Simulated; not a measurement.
# Relaxation around Te on the Si site in ThSiO₄

Te on the Si site in ThSiO₄, a crystal with space group I4₁/amd: neutral, in a supercell of 48 atoms. The atoms were relaxed with PBEsol.

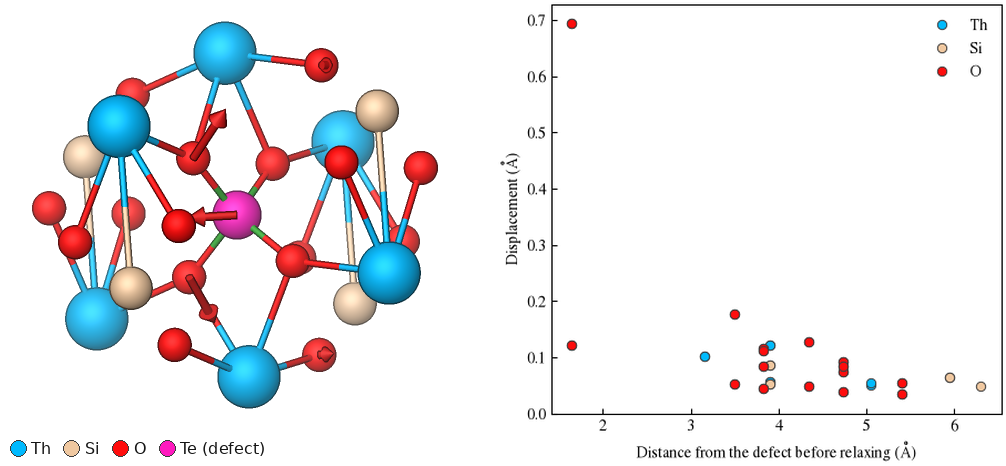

Left: the surroundings of the defect before relaxing, with arrows 2 times as long as the displacements. Right: how far each other atom moves.

The nearest neighbours of the Te atom are four O. Their distance from it grows from 1.64 to 1.97 Å on average. They don't all do so alike: afterwards they lie between 1.92 and 2.01 Å away. Most of their motion is sideways. Te itself leaves the site's centre by 0.50 Å. The largest displacement of another atom is 0.69 Å; beyond 4.8 Å, half the shortest distance between a defect and its periodic image, no atom moves by more than 0.07 Å.

Run time: 69 s on 4 threads of Arm Neoverse V1, shared host (relaxation of atoms, PBEsol, Th8Si7TeO32, 48 atoms, k-mesh 1×1×1, cutoff 420 eV).
